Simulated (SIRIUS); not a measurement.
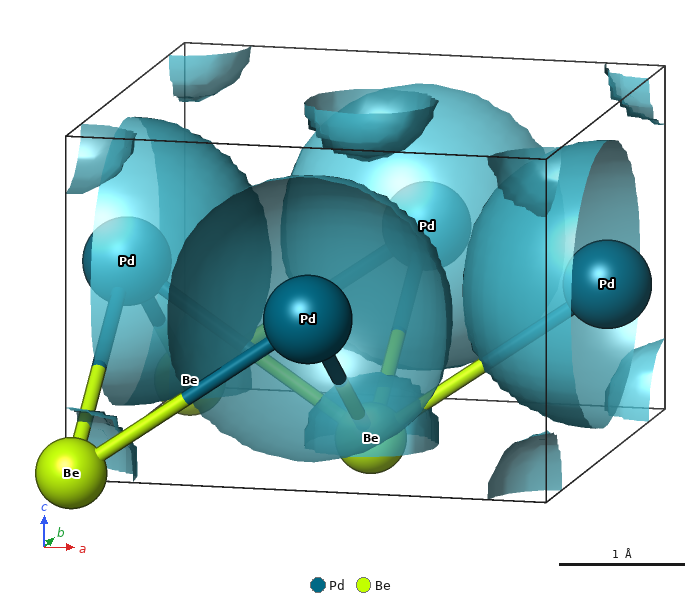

BePd. Isosurface of the electron density at 0.4 e/Å³ (cyan), seen slightly off an axis. Sticks mark near contacts.

Space group P1.

Computed with Kohn-Sham DFT of a periodic cell, PBE, all-electron FP-LAPW in SIRIUS.

```
CELL_PARAMETERS angstrom
0.00000 2.81300 -2.81300
0.00000 2.81300 2.81300
2.81300 0.00000 0.00000
ATOMIC_POSITIONS crystal
Pd 0.50375 0.00000 0.50001
Pd 0.00375 0.50000 0.50001
Be 0.51167 0.49866 0.01963
Be 0.01167 0.99866 0.01963
```

Question: How is the density connected at this value?

Answer: At this value the density breaks into separate islands. It bridges none of the near contacts. It is pinched off along the sampled Be–Pd (2.38 Å), Be–Pd (2.43 Å) and Be–Pd (2.47 Å) contacts. On the grid the lowest density along these lines, outside the cores, is 0.27 e/Å³ (Be–Pd, 2.38 Å), 0.25 e/Å³ (Be–Pd, 2.43 Å) and 0.24 e/Å³ (Be–Pd, 2.47 Å).

Time and hardware: a run of the PBE single point behind this (2 atoms in its input) took 2.1 min of wall time on one thread of Arm Neoverse V1. The host was shared with other jobs.
